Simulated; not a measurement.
Run report: NaSiNH$_{5}$ (charge +1), single-point calculation

System: NaSiNH$_{5}$, charge +1.
Method: RKS PBE0-D4/def2-TZVPP.

The geometry comes from this level: PBE0-D4/def2-TZVP.

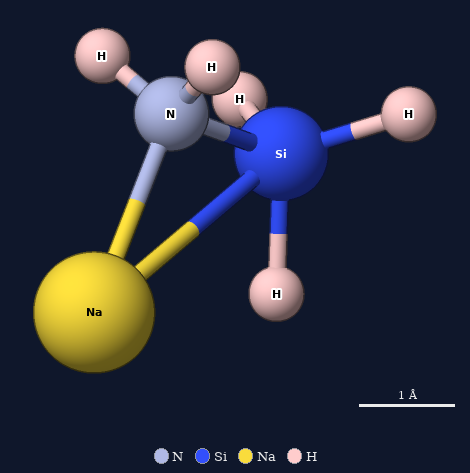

Figure 1. The structure (ball-and-stick view, seen at a tilt). Sticks mark near contacts. Bond lengths as drawn: H–N 1.02 Å, H–Si 1.48 to 1.50 Å, Na–Si 3.24 Å, N–Na 2.36 Å and N–Si 1.78 Å.

### Input
```yaml
crystal:
  periodic: [false, false, false]
  atoms:
    - {symbol: N, position_ang: [-0.036847, 0.647645, 0.583547]}
    - {symbol: Si, position_ang: [0.204868, -0.935680, -0.202152]}
    - {symbol: Na, position_ang: [1.340899, 0.476210, 2.489096]}
    - {symbol: H, position_ang: [1.172125, -1.657307, 0.681554]}
    - {symbol: H, position_ang: [0.231587, 1.421097, -0.017740]}
    - {symbol: H, position_ang: [-1.010059, 0.814541, 0.821857]}
    - {symbol: H, position_ang: [0.812662, -0.740833, -1.534068]}
    - {symbol: H, position_ang: [-1.074724, -1.672799, -0.229019]}
basis:
  gaussian: {orbitals: def2-TZVPP}
total_charge: 1
hamiltonian: {xc: pbe0, dispersion: d4}
output: {orbitals: {seedname: orbitals}}
```

Launch command:
```bash
dft run in.yaml --threads 2 --pin off --events-out ev --progress --plain --max-ram 4352MiB
```

### The program's output
```
Functional definition: PBE0
  name "PBE0"
  cite "Adamo & Barone, J. Chem. Phys. 110, 6158 (1999) doi:10.1063/1.478522"
  cite "Perdew, Burke & Ernzerhof, Phys. Rev. Lett. 77, 3865 (1996) doi:10.1103/PhysRevLett.77.3865"
  parent pbe
  parameter a = 0.25
  parameter kappa = 0.804
  parameter beta = 0.06672455060314922
  exchange = (1 - a)*pbe_x(kappa = kappa, mu = beta*pi^2/3) + a*exact_x
  correlation = pbe_c(beta = beta)
1027 factors; their error is unknown
mean field evaluation 1: about -13839.9958 eV, gradient 8.7e1 eV
mean field evaluation 2: about -13803.3433 eV, gradient 1.3e2 eV
mean field evaluation 4: about -13854.0229 eV, gradient 2.8e0 eV
mean field evaluation 8: about -13854.0420 eV, gradient 2.3e-2 eV
mean field evaluation 16: about -13854.0878 eV, gradient 3.3e-5 eV
mean field -13854.08777099 eV, -509.1283349460 hartree, gradient 3.3e-5 eV, S^2 0.000000; 0 other end points of the search recorded, 0 dependent functions left out
reference -13854.08780987 eV, -509.1283363747 hartree; 18, 18 occupied and 157, 157 virtual orbitals, 1027 factors
Total energy: -13854.18082727 eV, -509.1317547012 hartree
```

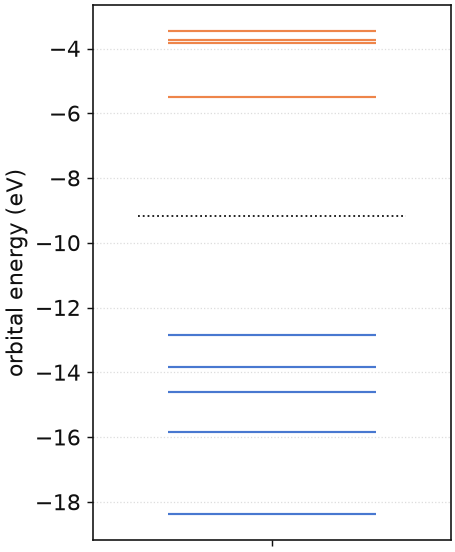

Figure 2. Orbital energies near the frontier; the dotted line parts filled from empty levels, and levels within 0.02 eV of each other stand side by side. Highest filled −12.83 eV, lowest empty −5.49 eV, 7.34 eV apart.

### Key numbers

| quantity | value |
| --- | --- |
| outcome | converged |
| total energy | −13854.1808 eV |
| mean-field energy | −13854.0878 eV |
| dispersion energy | −0.0930 eV |
| SCF solution under orbital rotations | stable |
| HOMO | −12.83 eV |
| LUMO | −5.49 eV |
| hardware | 2 threads of Arm Neoverse V1, 23 GiB of memory available, shared host |
| wall time | 3 s (CPU time 5.7 s) |
| peak memory | 0.36 GiB |
